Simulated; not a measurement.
# Single-point calculation of AlBSiH5O (charge +1)

AlBSiH5O, charge +1, computed with RKS wB97M-V/def2-TZVPP.

The geometry comes from this level: PBE0-D4/def2-TZVP.

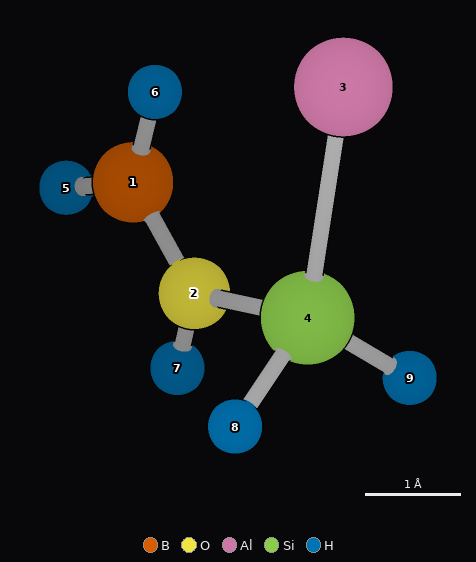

Fig. 1: The input geometry (ball-and-stick view, seen at a tilt; atoms are numbered from 1 in the order of the input). Sticks mark near contacts.

**The input**
```yaml
crystal:
  periodic: [false, false, false]
  atoms:
    - {symbol: B, position_ang: [-0.406584, 1.684716, -0.246307]}
    - {symbol: O, position_ang: [-1.021122, 0.438867, -0.148062]}
    - {symbol: Al, position_ang: [2.590978, -0.986450, 0.421429]}
    - {symbol: Si, position_ang: [-0.206131, -1.267437, 0.177138]}
    - {symbol: H, position_ang: [-1.098356, 2.623378, -0.450615]}
    - {symbol: H, position_ang: [0.773616, 1.672168, -0.111876]}
    - {symbol: H, position_ang: [-1.984934, 0.433859, -0.255495]}
    - {symbol: H, position_ang: [-1.086000, -1.603790, 1.333822]}
    - {symbol: H, position_ang: [-0.848928, -1.932140, -0.993439]}
basis:
  gaussian: {orbitals: def2-TZVPP}
total_charge: 1
hamiltonian: {xc: {name: wB97M-V}}
```

Hardware: 2 threads of Intel Xeon, 54 GiB of memory available, shared host.

Command:
```bash
dft run in.yaml --threads 2 --pin off --events-out ev --progress --plain --max-ram 4352MiB
```

**Log**
```
Functional definition: wB97M-V
  name "wB97M-V"
  cite "Mardirossian & Head-Gordon, J. Chem. Phys. 144, 214110 (2016) doi:10.1063/1.4952647"
  cite "Becke, J. Chem. Phys. 107, 8554 (1997) doi:10.1063/1.475007"
  cite "Vydrov & Van Voorhis, J. Chem. Phys. 133, 244103 (2010) doi:10.1063/1.3521275"
  # Of w^i u^j: cxij and so on, Table III.
  parameter omega = 0.3/bohr
  parameter cx = 0.15
  parameter cx01 = 1.007
  parameter cx10 = 0.259
  parameter css00 = 0.443
  parameter css04 = -1.437
  parameter css10 = -4.535
  parameter css20 = -3.390
  parameter css43 = 4.278
  parameter cos00 = 1.000
  parameter cos10 = 1.358
  parameter cos20 = 2.924
  parameter cos21 = -8.812
  parameter cos60 = -1.390
  parameter cos61 = 9.142
  parameter b = 6.0
  parameter c = 0.01
  gx(w, u) = 1 - cx + cx01*u + cx10*w
  gss(w, u) = css00 + css04*u^4 + css10*w + css20*w^2 + css43*w^4*u^3
  gos(w, u) = cos00 + cos10*w + (cos20 + cos21*u)*w^2 + (cos60 + cos61*u)*w^6
  exchange = spin_sum(e_x_unif_sr(omega)*gx(b97_w, b97_u_x)) + cx*exact_x_sr(omega) + exact_x_lr(omega)
  correlation = spin_sum(e_c_pw_mod_same_spin*gss(b97_w, b97_u_same))
      + integral(e_c_pw_mod_opposite_spin*gos(b97_w_opposite, b97_u_opposite)) + vv10(b, c)
1178 factors; their error is unknown
292 factors; integrals over basis functions are off by at most 3.4e-5 eV
mean field evaluation 1: about -17263.0483 eV, gradient 6.8e1 eV
mean field evaluation 2: about -17260.3066 eV, gradient 8.2e1 eV
mean field evaluation 4: about -17271.6165 eV, gradient 1.6e0 eV
mean field evaluation 8: about -17271.6344 eV, gradient 6.3e-2 eV
mean field evaluation 16: about -17271.6387 eV, gradient 2.5e-4 eV
mean field -17271.63871052 eV, -634.7210154743 hartree, gradient 3.6e-5 eV, S^2 0.000000; 0 other end points of the search recorded, 0 dependent functions left out
reference -17271.63876913 eV, -634.7210176283 hartree; 22, 22 occupied and 194, 194 virtual orbitals, 1178 factors
Total energy: -17271.63876913 eV, -634.7210176283 hartree
```

**Key numbers**

```json
{"quantity": "outcome", "value": "converged"}
{"quantity": "total energy", "value": "−17271.6388 eV"}
{"quantity": "SCF solution under orbital rotations", "value": "stable"}
{"quantity": "wall time", "value": "6.5 s (CPU time 12 s)"}
{"quantity": "peak memory", "value": "0.5 GiB"}
```
